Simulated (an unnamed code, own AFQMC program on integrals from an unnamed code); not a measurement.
# TiSi (singlet): AFQMC on the coupled-cluster ladder, def2-SVP

How near does AFQMC come to the top of the ladder for TiSi (singlet)?

Program: unnamed code, Gaussian basis, and an in-house AFQMC program on its integrals; all values are calculated. Level of theory: def2-SVP, frozen cores. These are calculated values, not measurements.

The runs, in order: PBE (unrestricted); r2SCAN (unrestricted); PBE0 (unrestricted); B3LYP (unrestricted); wB97M-V (unrestricted); B2PLYP (unrestricted); CCSD(T) on RHF; CCSDT(Q) on RHF; Phaseless AFQMC, CISD trial on RHF; Phaseless AFQMC, single-determinant trial on RHF; Free-projection AFQMC, single-determinant trial on RHF; Phaseless AFQMC, CISD trial on RHF; UHF; CCSD(T) on UHF; CCSDT(Q) on UHF; Phaseless AFQMC, CISD trial on UHF; Phaseless AFQMC, single-determinant trial on UHF; Free-projection AFQMC, CISD trial on UHF; Free-projection AFQMC, single-determinant trial on UHF; Phaseless AFQMC, CISD trial on UHF.

3 further runs of the same task are left out: 3 that didn't finish.

### Step 1. The system

The geometry is a PBE0/def2-TZVP stationary point (not a proven minimum).

2 atoms, charge 0, spin multiplicity 1.

Atoms are counted from 1 here; the program's logs count them from 0.

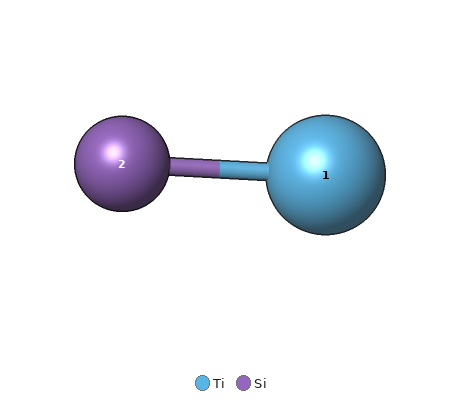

The structure; titanium blue, silicon purple; atoms are numbered from 1 in the order of the file.

Coordinates:

```xyz
2
SiTi
Ti    0.0000    0.0000    0.0000
Si    0.0000    0.0000    2.1874
```

### Step 2. PBE (unrestricted)

The input, in.yaml:

```yaml
crystal:
  periodic: [false, false, false]
  atoms:
    - {symbol: Ti, position_ang: [0.000000, 0.000000, 0.000000]}
    - {symbol: Si, position_ang: [0.000000, 0.000000, 2.187442]}
basis:
  gaussian: {orbitals: def2-SVP}
magnetization: {spin_polarized: true, initial_magnetization: 0}
hamiltonian: {xc: {name: PBE}}
output: {orbitals: {seedname: orbitals}}
```

Launch:

```console
$ dft run in.yaml --threads 1 --pin off --events-out ev --progress --plain --max-ram 1843MiB
```

Log, cut to the lines that bear on the results:

```text
Functional definition: PBE
  name "PBE"
  cite "Perdew, Burke & Ernzerhof, Phys. Rev. Lett. 77, 3865 (1996) doi:10.1103/PhysRevLett.77.3865"
  parent pbe
[...]
576 factors; their error is unknown
[...]
mean field -30972.41374085 eV, -1138.2152111200 hartree, gradient 2.1e-6 eV, S^2 0.611012; 26 other end points of the search recorded, 0 dependent functions left out
reference -30972.41377823 eV, -1138.2152124940 hartree; 18, 18 occupied and 31, 31 virtual orbitals, 576 factors
Total energy: -30972.41377823 eV, -1138.2152124940 hartree
```

Run time: 39 s. Hardware: 1 thread of Arm Neoverse V2, shared host.

From the report: ⟨S²⟩ of the determinant 0.611 (pure singlet: 0.00). The determinant is far from a pure spin state, so its energy mixes those of several spin states (harmless only where they are near-degenerate, as at dissociation).

### Step 3. r2SCAN (unrestricted)

in.yaml: that of step 2 with these lines changed.

```diff
@@ -8,3 +8,2 @@
 magnetization: {spin_polarized: true, initial_magnetization: 0}
-hamiltonian: {xc: {name: PBE}}
-output: {orbitals: {seedname: orbitals}}
+hamiltonian: {xc: {name: r2SCAN}}
```

Same command.

Log, cut to the lines that bear on the results:

```text
Functional definition: r2SCAN
  name "r2SCAN"
  cite "Furness, Kaplan, Ning, Perdew & Sun, J. Phys. Chem. Lett. 11, 8208 (2020) doi:10.1021/acs.jpclett.0c02405"
  cite "Furness, Kaplan, Ning, Perdew & Sun, J. Phys. Chem. Lett. 11, 9248 (2020) doi:10.1021/acs.jpclett.0c03077"
  parent r2scan
[...]
576 factors; their error is unknown
[...]
mean field -30980.68287643 eV, -1138.5190962479 hartree, gradient 8.8e-6 eV, S^2 1.446577; 30 other end points of the search recorded, 0 dependent functions left out
reference -30980.68289879 eV, -1138.5190970694 hartree; 18, 18 occupied and 31, 31 virtual orbitals, 576 factors
Total energy: -30980.68289879 eV, -1138.5190970694 hartree
```

Run time: 1.8 min. Hardware: 1 thread of Arm Neoverse V2, shared host.

From the report: ⟨S²⟩ of the determinant 1.447 (pure singlet: 0.00). The determinant is far from a pure spin state, so its energy mixes those of several spin states (harmless only where they are near-degenerate, as at dissociation).

### Step 4. PBE0 (unrestricted)

in.yaml: that of step 3 with these lines changed.

```diff
@@ -8,2 +8,3 @@
 magnetization: {spin_polarized: true, initial_magnetization: 0}
-hamiltonian: {xc: {name: r2SCAN}}
+hamiltonian: {xc: {name: PBE0}}
+output: {orbitals: {seedname: orbitals}}
```

Same command.

Log, cut to the lines that bear on the results:

```text
Functional definition: PBE0
  name "PBE0"
  cite "Adamo & Barone, J. Chem. Phys. 110, 6158 (1999) doi:10.1063/1.478522"
  cite "Perdew, Burke & Ernzerhof, Phys. Rev. Lett. 77, 3865 (1996) doi:10.1103/PhysRevLett.77.3865"
  parent pbe
[...]
516 factors; integrals over basis functions are off by at most 8.2e-4 eV
[...]
mean field -30973.33149104 eV, -1138.2489378174 hartree, gradient 6.4e-6 eV, S^2 1.537525; 18 other end points of the search recorded, 0 dependent functions left out
reference -30973.33152617 eV, -1138.2489391085 hartree; 18, 18 occupied and 31, 31 virtual orbitals, 516 factors
Total energy: -30973.33152617 eV, -1138.2489391085 hartree
```

Run time: 29 s. Hardware: 1 thread of Arm Neoverse V2, shared host.

From the report: ⟨S²⟩ of the determinant 1.538 (pure singlet: 0.00). The determinant is far from a pure spin state, so its energy mixes those of several spin states (harmless only where they are near-degenerate, as at dissociation).

### Step 5. B3LYP (unrestricted)

in.yaml: that of step 4 with these lines changed.

```diff
@@ -8,3 +8,2 @@
 magnetization: {spin_polarized: true, initial_magnetization: 0}
-hamiltonian: {xc: {name: PBE0}}
-output: {orbitals: {seedname: orbitals}}
+hamiltonian: {xc: {name: B3LYP}}
```

The command is unchanged.

Log, cut to the lines that bear on the results:

```text
Functional definition: B3LYP
  name "B3LYP"
  cite "Stephens, Devlin, Chabalowski & Frisch, J. Phys. Chem. 98, 11623 (1994) doi:10.1021/j100096a001"
  cite "Becke, Phys. Rev. A 38, 3098 (1988) doi:10.1103/PhysRevA.38.3098"
  cite "Lee, Yang & Parr, Phys. Rev. B 37, 785 (1988) doi:10.1103/PhysRevB.37.785"
  cite "Vosko, Wilk & Nusair, Can. J. Phys. 58, 1200 (1980) doi:10.1139/p80-159"
[...]
516 factors; integrals over basis functions are off by at most 8.2e-4 eV
[...]
mean field -30983.04989742 eV, -1138.6060826647 hartree, gradient 7.6e-6 eV, S^2 1.126667; 22 other end points of the search recorded, 0 dependent functions left out
reference -30983.05009200 eV, -1138.6060898154 hartree; 18, 18 occupied and 31, 31 virtual orbitals, 516 factors
Total energy: -30983.05009200 eV, -1138.6060898154 hartree
```

It took 41 s on 1 thread of Arm Neoverse V2, shared host.

From the report: ⟨S²⟩ of the determinant 1.127 (pure singlet: 0.00). The determinant is far from a pure spin state, so its energy mixes those of several spin states (harmless only where they are near-degenerate, as at dissociation).

### Step 6. wB97M-V (unrestricted)

in.yaml: that of step 5 with these lines changed.

```diff
@@ -8,2 +8,3 @@
 magnetization: {spin_polarized: true, initial_magnetization: 0}
-hamiltonian: {xc: {name: B3LYP}}
+hamiltonian: {xc: {name: wB97M-V}}
+output: {orbitals: {seedname: orbitals}}
```

Same command.

Log, cut to the lines that bear on the results:

```text
Functional definition: wB97M-V
  name "wB97M-V"
  cite "Mardirossian & Head-Gordon, J. Chem. Phys. 144, 214110 (2016) doi:10.1063/1.4952647"
  cite "Becke, J. Chem. Phys. 107, 8554 (1997) doi:10.1063/1.475007"
  cite "Vydrov & Van Voorhis, J. Chem. Phys. 133, 244103 (2010) doi:10.1063/1.3521275"
  # Of w^i u^j: cxij and so on, Table III.
[...]
  gx(w, u) = 1 - cx + cx01*u + cx10*w
[...]
516 factors; integrals over basis functions are off by at most 8.2e-4 eV
134 factors; integrals over basis functions are off by at most 2.5e-4 eV
[...]
mean field -30979.80739224 eV, -1138.4869227973 hartree, gradient 8.5e-6 eV, S^2 1.118336; 13 other end points of the search recorded, 0 dependent functions left out
reference -30979.80743608 eV, -1138.4869244084 hartree; 18, 18 occupied and 31, 31 virtual orbitals, 516 factors
Total energy: -30979.80743608 eV, -1138.4869244084 hartree
```

Run time: 2.1 min. Hardware: 1 thread of Arm Neoverse V2, shared host; peak memory 0.29 GiB.

From the report: ⟨S²⟩ of the determinant 1.118 (pure singlet: 0.00). The determinant is far from a pure spin state, so its energy mixes those of several spin states (harmless only where they are near-degenerate, as at dissociation).

### Step 7. B2PLYP (unrestricted)

in.yaml: that of step 6 with these lines changed.

```diff
@@ -8,3 +8,3 @@
 magnetization: {spin_polarized: true, initial_magnetization: 0}
-hamiltonian: {xc: {name: wB97M-V}}
-output: {orbitals: {seedname: orbitals}}
+hamiltonian: {xc: {name: B2PLYP}}
+correlation: {electrons: outside_noble_gas}
```

Launched as before.

Log, cut to the lines that bear on the results:

```text
Functional definition: B2PLYP
  name "B2PLYP"
  cite "Grimme, J. Chem. Phys. 124, 034108 (2006) doi:10.1063/1.2148954"
  cite "Becke, Phys. Rev. A 38, 3098 (1988) doi:10.1103/PhysRevA.38.3098"
  cite "Lee, Yang & Parr, Phys. Rev. B 37, 785 (1988) doi:10.1103/PhysRevB.37.785"
[...]
516 factors; integrals over basis functions are off by at most 8.2e-4 eV
[...]
mean field -30970.34875581 eV, -1138.1393243196 hartree, gradient 3.3e-8 eV, S^2 2.163874; 18 other end points of the search recorded, 0 dependent functions left out
14 core orbitals not correlated: weight in the atoms' cores, before any rotation towards them, 0.999 or more for the frozen orbitals, at most 0.001 for the correlated occupied ones
reference -30970.34887943 eV, -1138.1393288626 hartree; 4, 4 occupied and 31, 31 virtual orbitals, 516 factors
second order -3.98444600 eV of doubles, -0.00000000 eV of singles
Total energy: -30971.42467985 eV, -1138.1788637989 hartree
```

Wall time 51 s (1 thread of Arm Neoverse V2, shared host).

From the report: ⟨S²⟩ of the determinant 2.164 (pure singlet: 0.00). The determinant is far from a pure spin state, so its energy mixes those of several spin states (harmless only where they are near-degenerate, as at dissociation).

### Step 8. CCSD(T) on RHF

The input, in.yaml:

```yaml
crystal:
  periodic: [false, false, false]
  atoms:
    - {symbol: Ti, position_ang: [0.000000, 0.000000, 0.000000]}
    - {symbol: Si, position_ang: [0.000000, 0.000000, 2.187442]}
basis:
  gaussian: {orbitals: def2-SVP}
magnetization: {spin_polarized: false}
correlation: {method: ccsd_t, electrons: outside_noble_gas, hamiltonian_folder: ham}
```

The command is unchanged.

Log, cut to the lines that bear on the results:

```text
Functional definition: HF
  name "HF"
  cite "Fock, Z. Phys. 61, 126 (1930) doi:10.1007/BF01340294"
  parent pbe
[...]
516 factors; integrals over basis functions are off by at most 8.2e-4 eV
[...]
mean field -30937.11600050 eV, -1136.9180430881 hartree, gradient 7.8e-6 eV, S^2 0.000000; 24 other end points of the search recorded, 0 dependent functions left out; unrestricted orbitals would lower it
[...]
second order -6.96905626 eV of doubles, -0.00000000 eV of singles
cycle   1  -6.75549676 eV  change   -1.0e-5 eV  update   5.5e-6
cycle   2  -6.75549266 eV  change    4.1e-6 eV  update   4.2e-6
perturbative correction -0.68853356 eV, -0.0253031418 hartree
WARN: the results are in doubt because among natural orbitals full CI differs from the method by -0.166 eV
Total energy: -30944.26200444 eV, -1137.1806538891 hartree
In doubt: among natural orbitals full CI differs from the method by -0.166 eV
```

Run time: 19 s. Hardware: 1 thread of Arm Neoverse V2, shared host.

From the report: correlation -7.4440 eV; T1 0.067; largest double amplitude 0.20. Mind the lines of doubt at the end of the log.

This run also writes the integrals to the folder ham.

### Step 9. CCSDT(Q) on RHF

in.yaml: that of step 8 with these lines changed.

```diff
@@ -8,2 +8,2 @@
 magnetization: {spin_polarized: false}
-correlation: {method: ccsd_t, electrons: outside_noble_gas, hamiltonian_folder: ham}
+correlation: {method: ccsdt_q, electrons: outside_noble_gas}
```

Same command.

Log, cut to the lines that bear on the results:

```text
Functional definition: HF
  name "HF"
  cite "Fock, Z. Phys. 61, 126 (1930) doi:10.1007/BF01340294"
  parent pbe
[...]
851 factors; integrals over basis functions are off by at most 1.1e-7 eV
[...]
mean field -30937.11602962 eV, -1136.9180441581 hartree, gradient 9.6e-6 eV, S^2 0.000000; 25 other end points of the search recorded, 0 dependent functions left out; unrestricted orbitals would lower it
[...]
reference -30936.81800477 eV, -1136.9070919470 hartree; 4, 4 occupied and 31, 31 virtual orbitals, 851 factors
second order -6.96908771 eV of doubles, -0.00000000 eV of singles
cycle   1  -5.67929013 eV  change     1.3e0 eV  update   2.7e-1
[...]
cycle  33  -7.50969615 eV  change   -3.2e-7 eV  update   4.1e-7
perturbative correction -0.20894717 eV, -0.0076786667 hartree
Total energy: -30944.53664809 eV, -1137.1907468572 hartree
```

Wall time 26 s (1 thread of Arm Neoverse V2, shared host).

From the report: correlation -7.7186 eV; T1 0.061; largest double amplitude 0.25.

### Step 10. Phaseless AFQMC, CISD trial on RHF

It reads the integrals that the CCSD(T) run on this determinant wrote.

Launch:

```console
$ afqmc ham --method phaseless --trial cisd --walkers 80 --populations 1 --least-time 40 --time-step 0.005 --steps-per-block 50 --equilibration-blocks 40 --max-blocks 300 --target-error 0.00034 --factor-cut 1e-05 --seed 4219 --release-times 0.24,0.51,0.99,1.62,2.4 --release-step 0.03 --release-every 4 --taylor-order 6
```

Log:

```text
orbitals 35  electrons 4 4  factors 295 of 516
reference energy -1136.90709097 Eh
CCSD correlation -0.24825990 Eh in 20 cycles, weight of the determinant in the CISD state 0.7175
energy of the start -1137.155351 Eh
 block  time / (1/Eh)  mean weight  energy / Eh
     1     0.250  1.0004  -1137.151749
     2     0.500  0.9994  -1137.151983
     3     0.750  1.0000  -1137.154153
     4     1.000  0.9999  -1137.154240
     5     1.250  1.0008  -1137.162322
     6     1.500  1.0001  -1137.167430
     7     1.750  1.0003  -1137.160321
     8     2.000  0.9995  -1137.157879
     9     2.250  1.0004  -1137.166311
    10     2.500  0.9984  -1137.163980
    17     4.250  1.0004  -1137.189682
    25     6.250  1.0005  -1137.177378
    33     8.250  0.9990  -1137.176379
    41    10.250  1.0002  -1137.189944
    49    12.250  0.9965  -1137.192646
    57    14.250  1.0011  -1137.198919
    65    16.250  1.0008  -1137.182270
    73    18.250  0.9995  -1137.183081
    81    20.250  0.9978  -1137.190470
    89    22.250  0.9993  -1137.173283
    97    24.250  1.0001  -1137.178237
   105    26.250  0.9995  -1137.158606
   113    28.250  1.0008  -1137.176417
   121    30.250  0.9997  -1137.169715
   129    32.250  0.9990  -1137.181552
   137    34.250  0.9958  -1137.220843
   145    36.250  0.9983  -1137.165685
   153    38.250  1.0019  -1137.178816
   161    40.250  1.0003  -1137.177775
   169    42.250  0.9987  -1137.172970
   177    44.250  1.0011  -1137.169389
   185    46.250  1.0004  -1137.168075
   193    48.250  1.0007  -1137.178332
   201    50.250  1.0005  -1137.167548
   209    52.250  1.0002  -1137.170055
   217    54.250  0.9999  -1137.166581
   225    56.250  1.0014  -1137.183115
   233    58.250  0.9998  -1137.173350
   241    60.250  0.9991  -1137.167211
   249    62.250  0.9988  -1137.178876
   257    64.250  1.0011  -1137.177692
   265    66.250  0.9992  -1137.167579
   273    68.250  1.0010  -1137.190061
   281    70.250  1.0002  -1137.172795
   289    72.250  1.0008  -1137.195646
   297    74.250  1.0016  -1137.177879
   305    76.250  0.9965  -1137.178781
   313    78.250  0.9927  -1137.197934
   321    80.250  0.9999  -1137.181092
   329    82.250  0.9982  -1137.205880
   337    84.250  1.0021  -1137.186436
blocks merged  error / Eh  count
     1  0.000826  300
     2  0.000971  150
     4  0.001111  75
     8  0.001286  37
    16  0.001374  18
    32  0.001831  9
released: time / (1/Eh)  energy / Eh  error  mean overlap
  0.24  -1137.178566  0.001913  1.0047
  0.51  -1137.181137  0.002970  1.0005
  0.99  -1137.182507  0.002580  1.0106
  1.62  -1137.182200  0.003731  1.0196
  2.40  -1137.181314  0.004111  1.0139
energy -1137.176024 +/- 0.001374 Eh
```

Energy -30944.1360 ± 0.0374 eV. The run doesn't count as converged. Caveats: constraint bias not in the error; error above the target; large difference. The error still grows with block length (0.0350 to 0.0498 eV), so the bar may be too small.

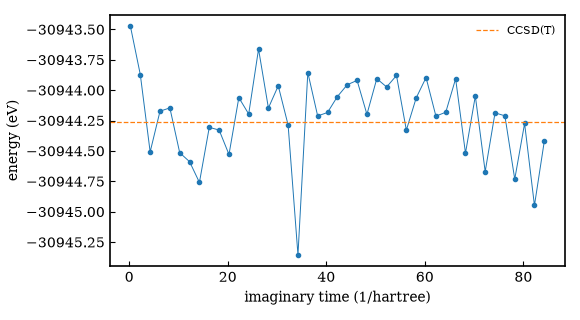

Block energies along the walk.

(Part 1 of 3 ends here.)
